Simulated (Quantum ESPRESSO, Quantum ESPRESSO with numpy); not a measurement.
# AlP: gap against V/V0, fitted and tested on a withheld row

The database entry behind the starting cell differs from later determinations by our own check (0.1 to 0.3 % short, probably kX units), so it need not match the best structure at ambient conditions.

System: AlP, 1 Al and 1 P in the cell, space group F-43m. Cell as run: a = 3.866, b = 3.866, c = 3.866 Å, angles 60.0, 60.0, 60.0°, 2 atoms. From the study “AlP: band edges against volume”.

Method: DFT PBEsol, scalar-relativistic, plane waves, GBRV ultrasoft pseudopotentials (Quantum ESPRESSO 7.5). Settings shared by all rows: cutoff 40 Ry, 8×8×8 k-mesh. A parabola through the 5 volumes nearest rest with the conduction minimum at X gives dE_g/dlnV = 1.94 eV at V/V0 = 1, and the pressures give a bulk modulus of 87 GPa there, so the gap moves by -22 meV/GPa. Semilocal functionals usually give gaps that are too small, and light masses that are too light along with them. Without spin–orbit coupling the valence top is threefold; the coupling would split off one band and change the heavy-hole masses.

Symmetry fixes shape and sites; hole masses are thermal values and scatter by a few per cent.

Computed values, one withheld:

| V/V0 | gap (eV) |
| --- | --- |
| 0.88 | 1.1715 |
| 0.91 | 1.2504 |
| 0.94 | 1.3225 |
| 0.96 | 1.3673 |
| 0.98 | 1.4095 |
| 1 | ? |
| 1.02 | 1.4870 |
| 1.04 | 1.5226 |
| 1.06 | 1.5562 |

Choose a law, fit it, and give the withheld gap (V/V0 = 1).

**Law.** While the same band edges bound the gap, it moves smoothly with the deformation; a parabola in u = ln(V/0.98) holds the slope and its change. In symbols, E_g = c0 + c1 u + c2 u², with gap in eV.

**Fit.** Least squares on 8 rows gives c0 = 1.40955, c1 = 2.01246 and c2 = -1.84374.

| V/V0 | u | computed | fit | computed − fit |
| --- | --- | --- | --- | --- |
| 0.88 | -0.10763 | 1.1715 | 1.17159 | -0.00009 |
| 0.91 | -0.074108 | 1.2504 | 1.25028 | 0.00012 |
| 0.94 | -0.041673 | 1.3225 | 1.32248 | 0.00002 |
| 0.96 | -0.020619 | 1.3673 | 1.36727 | 0.00003 |
| 0.98 | 0 | 1.4095 | 1.40955 | -0.00005 |
| 1.02 | 0.040005 | 1.4870 | 1.48711 | -0.00011 |
| 1.04 | 0.059423 | 1.5226 | 1.52263 | -0.00003 |
| 1.06 | 0.078472 | 1.5562 | 1.55612 | 0.00008 |

The slope at u = 0 is 2.01 eV per unit of ln V, the volume deformation potential of the gap.

**Prediction.** At V/V0 = 1, u = 0.020203, so the law predicts 1.44945 eV. The computed value is 1.4494 eV, within one unit of its last digit of the prediction. The row lies between fitted rows, so this is an interpolation. The miss is of the size of the rounding of the printed values.

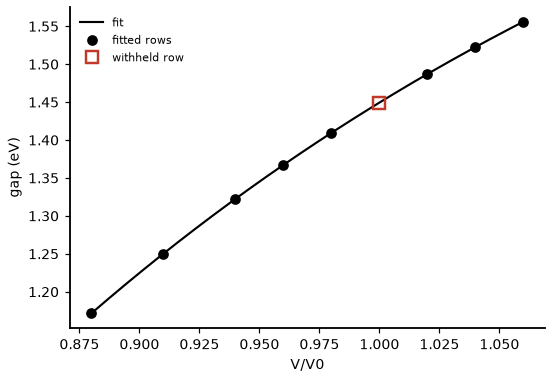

The rows, the fitted law and the withheld row.

Measured cost of this study's runs, whether or not they are used above (Quantum ESPRESSO's pw.x, PBEsol, AlP, 2 atoms, cutoff 40 Ry), all on 3 MPI ranks of Intel Xeon at 2.80GHz (Skylake/Cascade Lake), shared host:

| run | k-mesh | dense mesh | runs | wall time |
| --- | --- | --- | --- | --- |
| SCF | 6×6×6 | – | 1 | 2.8 s |
| cell relaxation | 8×8×8 | – | 1 | 12 s |
| SCF | 8×8×8 | – | 10 | 3.8 to 5.5 s each |
| states at fixed density | 16×16×16 | 16×16×16 | 8 | 16 to 26 s each |
| bands at fixed density | – | – | 18 | 5.8 to 16 s each |
| states at fixed density | 14×14×14 | 14×14×14 | 1 | 18 s |

Each time is that of one step. Some steps read the files of earlier runs, which need not all be listed here.

[Hosts, paths, dates, database ids (printed as entryN), source tags and the programs' standing remarks are cut or masked in the printed files.]
